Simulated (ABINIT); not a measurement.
Run report: ZrH$_{2}$, phonon calculation (part 1 of 2)

- system: ZrH$_{2}$ (Fm-3m, 3 atoms in the cell)
- method: Kohn-Sham DFT of a periodic cell, PBEsol, unnamed-code PAW PBE default generated set, frozen core, no spin polarisation (ABINIT 10.8.3)

The structure derives from a Materials Project entry.

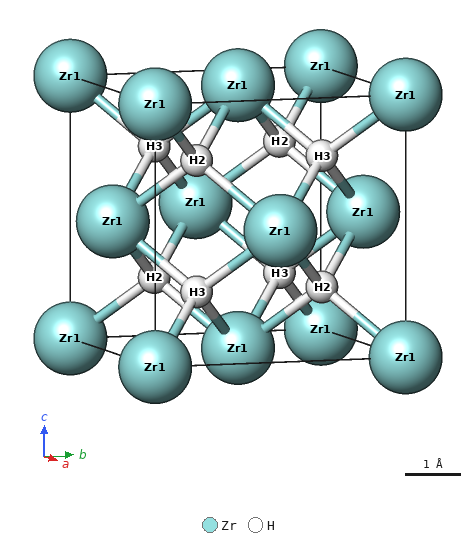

**Figure 1.** The structure (ball-and-stick view of the cell 4 times as large as that of the calculation, set on its symmetry axes, seen slightly off an axis; atoms are numbered from 1 in the order of the input). An atom can appear more than once, as a periodic image. Near neighbours in the periodic cell (some may lie outside the picture): Zr has 8 H at 2.09 Å; H has 4 Zr at 2.09 Å.

### The input
```
# Datasets
ndtset 2

# Pseudopotentials
pp_dirpath "./"
pseudos "Zr.GGA_PBE-dft.xml, H.GGA_PBE-dft.xml"

# Structure
acell 6.4385967491 6.4385967491 6.4385967491
rprim
     0.0000000000     0.7071067812     0.7071067812
     0.7071067812     0.0000000000     0.7071067812
     0.7071067812     0.7071067812     0.0000000000
ntypat 2
znucl 40 1
natom 3
typat 1 2 2
xred
            0.0            0.0            0.0
            1/4            1/4            1/4
            3/4            3/4            3/4

# Plane-wave basis
ecut 326.536635 eV
pawecutdg 24.0
pawxcdev 0

# k points
ngkpt 6 6 6
nshiftk 4
shiftk
     0.5000000000     0.5000000000     0.5000000000
     0.5000000000     0.0000000000     0.0000000000
     0.0000000000     0.5000000000     0.0000000000
     0.0000000000     0.0000000000     0.5000000000

# Exchange and correlation
ixc -116133

# Bands and occupations
nband 15
occopt 3
tsmear 0.00183747

# SCF cycle
nstep 80

# Output
prteig 0
prtebands 0
prtwf 0
prtden 0
prtpot 0

# Dataset 1: ground state
kptopt1 1
tolvrs1 1.0e-11
prtwf1 1
tolwfr1 1.0e-14
nbdbuf1 4
nline1 6

# Dataset 2: response at q = 0 to atomic displacements
rfphon2 1
rfatpol2 1 3
rfdir2 1 1 1
getwfk2 1
kptopt2 2
nqpt2 1
qpt2 0.0 0.0 0.0
tolvrs2 1.0e-8
```

### File mrgddb.in
```
merged_DDB
ZrH2
2
runo_DS1_DDB
runo_DS2_DDB
```

### File anaddb.abi
```
ddb_filepath "merged_DDB"
output_file "anaddb.abo"
outdata_prefix "ana"
asr 1
chneut 0
dipdip 0
dieflag 0
enunit 0
eivec 1
nph1l 1
qph1l 0.0 0.0 0.0 1.0
```

Run as:
```bash
abinit run.abi > log 2>&1
mrgddb < mrgddb.in > mrgddb.log 2>&1
anaddb anaddb.abi > anaddb.log 2>&1
```

### What the program printed
```
.Version 10.8.3 of ABINIT
 DATASET    1 : space group Fm -3 m (#225); Bravais cF (face-center cubic)
================================================================================
 Values of the parameters that define the memory need for DATASET  1.
     intxc =       0    ionmov =       0      iscf =      17    lmnmax =      33
     lnmax =       9     mgfft =      24  mpssoang =       4    mqgrid =    3001
     natom =       3  nloc_mem =       2    nspden =       1   nspinor =       1
    nsppol =       1      nsym =      48    n1xccc =       1    ntypat =       2
    occopt =       3   xclevel =       2
       mpw =         381          nfft =       13824          nkpt =          28
 PAW method is used; the additional fine FFT grid is defined by:
   mgfftf=        30    nfftf =     27000
================================================================================
================================================================================

 DATASET    2 : space group Fm -3 m (#225); Bravais cF (face-center cubic)
================================================================================
 Values of the parameters that define the memory need for DATASET  2 (RF).
     intxc =       0      iscf =       7    lmnmax =      33     lnmax =       9
     mgfft =      24  mpssoang =       4    mqgrid =    3001     natom =       3
  nloc_mem =       2    nspden =       1   nspinor =       1    nsppol =       1
      nsym =      48    n1xccc =       1    ntypat =       2    occopt =       3
   xclevel =       2
      nfft =       13824          nkpt =         432
================================================================================
================================================================================

--------------------------------------------------------------------------------
------------- Echo of variables that govern the present computation ------------
--------------------------------------------------------------------------------
 -outvars: echo values of preprocessed input variables --------
            acell      6.4385967491E+00  6.4385967491E+00  6.4385967491E+00 Bohr
              amu      9.12240000E+01  1.00794000E+00
             ecut      1.20000000E+01 Hartree
           getwfk1          0
           getwfk2          1
             iscf1         17
             iscf2          7
              ixc     -116133
           jdtset        1    2
                       outvar_i_n : Printing only first  50 k-points.
           kptopt1          1
           kptopt2          2
         kptrlatt        6   -6    6     -6    6    6     -6   -6    6
          kptrlen      5.46333051E+01
            natom           3
            nband1         15
            nband2         15
           nbdbuf1          4
           nbdbuf2          2
           ndtset           2
            ngfft          24      24      24
          ngfftdg          30      30      30
             nkpt1         28
             nkpt2        432
            nline1          6
            nline2          4
             nqpt1          0
             nqpt2          1
            nstep          80
             nsym          48
           ntypat           2
                       prtocc : prtvol=0, do not print more k-points.
           occopt           3
        optdriver1          0
        optdriver2          1
        pawecutdg      2.40000000E+01 Hartree
         pawxcdev           0
           prtden           0
        prtebands           0
           prteig           0
            prtwf1          1
            prtwf2          0
           rfphon1          0
           rfphon2          1
            rprim      0.0000000000E+00  7.0710678120E-01  7.0710678120E-01
                       7.0710678120E-01  0.0000000000E+00  7.0710678120E-01
                       7.0710678120E-01  7.0710678120E-01  0.0000000000E+00
           shiftk      5.00000000E-01  5.00000000E-01  5.00000000E-01
          spgroup         225
           tolvrs1     1.00000000E-11
           tolvrs2     1.00000000E-08
           tolwfr1     1.00000000E-14
           tolwfr2     0.00000000E+00
           tsmear      1.83747000E-03 Hartree
            typat      1  2  2
           useylm           1
                       outvars : Printing only first  50 k-points.
           xangst      0.0000000000E+00  0.0000000000E+00  0.0000000000E+00
                       1.2046124992E+00  1.2046124992E+00  1.2046124992E+00
                       3.6138374976E+00  3.6138374976E+00  3.6138374976E+00
            xcart      0.0000000000E+00  0.0000000000E+00  0.0000000000E+00
                       2.2763877114E+00  2.2763877114E+00  2.2763877114E+00
                       6.8291631341E+00  6.8291631341E+00  6.8291631341E+00
             xred      0.0000000000E+00  0.0000000000E+00  0.0000000000E+00
                       2.5000000000E-01  2.5000000000E-01  2.5000000000E-01
                       7.5000000000E-01  7.5000000000E-01  7.5000000000E-01
            znucl       40.00000    1.00000

================================================================================

 chkinp: Checking input parameters for consistency, jdtset=   1.

 chkinp: Checking input parameters for consistency, jdtset=   2.

================================================================================
== DATASET  1 ==================================================================

--- !DatasetInfo
iteration_state: {dtset: 1, }
dimensions: {natom: 3, nkpt: 28, mband: 15, nsppol: 1, nspinor: 1, nspden: 1, mpw: 381, }
cutoff_energies: {ecut:  12.0, pawecutdg:  24.0, }
electrons: {nelect:   1.40000000E+01, charge:   0.00000000E+00, occopt:   3.00000000E+00, tsmear:   1.83747000E-03, }
meta: {optdriver: 0, ionmov: 0, optcell: 0, iscf: 17, paral_kgb: 0, }
...

 Real(R)+Recip(G) space primitive vectors, cartesian coordinates (Bohr,Bohr^-1):
 R(1)=  0.0000000  4.5527754  4.5527754  G(1)= -0.1098231  0.1098231  0.1098231
 R(2)=  4.5527754  0.0000000  4.5527754  G(2)=  0.1098231 -0.1098231  0.1098231
 R(3)=  4.5527754  4.5527754  0.0000000  G(3)=  0.1098231  0.1098231 -0.1098231
 Unit cell volume ucvol=  1.8873771E+02 bohr^3
 Angles (23,13,12)=  6.00000000E+01  6.00000000E+01  6.00000000E+01 degrees

 Coarse grid specifications (used for wave-functions):

 getcut: wavevector=  0.0000  0.0000  0.0000  ngfft=  24  24  24
         ecut(hartree)=     12.000   => boxcut(ratio)=   2.39037

 getcut : COMMENT -
  Note that boxcut > 2.2 ; recall that boxcut=Gcut(box)/Gcut(sphere) = 2
  is sufficient for exact treatment of convolution.
  Such a large boxcut is a waste : you could raise ecut
  e.g. ecut=   17.141538 Hartrees makes boxcut=2

 Fine grid specifications (used for densities):

 getcut: wavevector=  0.0000  0.0000  0.0000  ngfft=  30  30  30
         ecut(hartree)=     24.000   => boxcut(ratio)=   2.11515

--- Pseudopotential description ------------------------------------------------
- pspini: atom type   1  psp file is ./Zr.GGA_PBE-dft.xml
 Pseudopotential format is: paw10
 basis_size (lnmax)=  9 (lmn_size= 33), orbitals=   0   0   0   1   1   2   2   3   3
 Spheres core radius: rc_sph= 2.63805767
 Shapefunction is NUMERIC type: directly read from atomic data file
 Radius for shape functions =  2.63805767
 Compensation charge density is not taken into account in XC energy/potential

- pspini: atom type   2  psp file is ./H.GGA_PBE-dft.xml
 Pseudopotential format is: paw10
 basis_size (lnmax)=  3 (lmn_size=  5), orbitals=   0   0   1
 Spheres core radius: rc_sph= 1.25477815
 Shapefunction is NUMERIC type: directly read from atomic data file
 Radius for shape functions =  1.25477815
 Compensation charge density is not taken into account in XC energy/potential

   4.46384613E+02                                ecore*ucvol(ha*bohr**3)
--------------------------------------------------------------------------------

================================================================================

--- !BeginCycle
iteration_state: {dtset: 1, }
solver: {iscf: 17, nstep: 80, nline: 6, wfoptalg: 10, }
tolerances: {tolwfr: 1.00E-14, tolvrs: 1.00E-11, }
...

     iter   Etot(hartree)      deltaE(h)  residm     nres2
 ETOT  1  -48.330801366055    -4.833E+01 1.002E+00 3.872E+00
 ETOT  2  -48.718103741242    -3.873E-01 2.848E-04 6.760E-01
 ETOT  3  -48.715981086896     2.123E-03 2.034E-05 1.184E-01
 ETOT  4  -48.715575753227     4.053E-04 1.037E-05 1.197E-03
 ETOT  5  -48.715575098690     6.545E-07 3.824E-07 6.772E-05
 ETOT  6  -48.715574945577     1.531E-07 1.658E-08 1.232E-06
 ETOT  7  -48.715574947116    -1.539E-09 4.007E-10 1.206E-07
 ETOT  8  -48.715574946811     3.050E-10 4.714E-11 4.856E-08
 ETOT  9  -48.715574946656     1.548E-10 4.495E-12 7.730E-11
 ETOT 10  -48.715574946659    -3.091E-12 1.668E-14 2.726E-10
 ETOT 11  -48.715574946658     1.229E-12 5.979E-14 1.271E-12
 ETOT 12  -48.715574946657     2.203E-13 9.816E-15 3.482E-13

 At SCF step   12  max residual=  9.82E-15 < tolwfr=  1.00E-14 AND nres2   =  3.48E-13 < tolvrs=  1.00E-11 =>converged.

 Cartesian components of stress tensor (hartree/bohr^3)
  sigma(1 1)=  1.82154010E-04  sigma(3 2)=  0.00000000E+00
  sigma(2 2)=  1.82154010E-04  sigma(3 1)=  0.00000000E+00
  sigma(3 3)=  1.82154010E-04  sigma(2 1)=  0.00000000E+00

--- !ResultsGS
iteration_state: {dtset: 1, }
comment   : Summary of ground state results
lattice_vectors:
- [  0.0000000,   4.5527754,   4.5527754, ]
- [  4.5527754,   0.0000000,   4.5527754, ]
- [  4.5527754,   4.5527754,   0.0000000, ]
lattice_lengths: [   6.43860,    6.43860,    6.43860, ]
lattice_angles: [ 60.000,  60.000,  60.000, ] # degrees, (23, 13, 12)
lattice_volume:   1.8873771E+02
convergence: {deltae:  2.203E-13, res2:  3.482E-13, residm:  9.816E-15, diffor: null, }
etotal    :  -4.87155749E+01
entropy   :   0.00000000E+00
fermie    :   2.93575248E-01
cartesian_stress_tensor: # hartree/bohr^3
- [  1.82154010E-04,   0.00000000E+00,   0.00000000E+00, ]
- [  0.00000000E+00,   1.82154010E-04,   0.00000000E+00, ]
- [  0.00000000E+00,   0.00000000E+00,   1.82154010E-04, ]
pressure_GPa:  -5.3592E+00
xred      :
- [  0.0000E+00,   0.0000E+00,   0.0000E+00, Zr]
- [  2.5000E-01,   2.5000E-01,   2.5000E-01,  H]
- [  7.5000E-01,   7.5000E-01,   7.5000E-01,  H]
cartesian_forces: # hartree/bohr
- [ -0.00000000E+00,  -0.00000000E+00,  -0.00000000E+00, ]
- [ -0.00000000E+00,  -0.00000000E+00,  -0.00000000E+00, ]
- [ -0.00000000E+00,  -0.00000000E+00,  -0.00000000E+00, ]
force_length_stats: {min:   0.00000000E+00, max:   0.00000000E+00, mean:   0.00000000E+00, }
...

 Integrated electronic density in atomic spheres:
 ------------------------------------------------
 Atom  Sphere_radius  Integrated_density
    1        2.63806         10.11958635
    2        1.25478          0.71065959
    3        1.25478          0.71065959

================================================================================

 ----iterations are completed or convergence reached----

 Mean square residual over all n,k,spin=   31.363E-16; max=  98.157E-16
 reduced coordinates (array xred) for    3 atoms
       0.000000000000      0.000000000000      0.000000000000
       0.250000000000      0.250000000000      0.250000000000
       0.750000000000      0.750000000000      0.750000000000
 rms dE/dt=  0.0000E+00; max dE/dt=  0.0000E+00; dE/dt below (all hartree)
    1       0.000000000000      0.000000000000      0.000000000000
    2       0.000000000000      0.000000000000      0.000000000000
    3       0.000000000000      0.000000000000      0.000000000000
```

Run time: the PBEsol phonon run behind this took 4.4 min of wall time on one thread of AMD EPYC 7R43 (Zen 3). The host was shared, so the time is rough.
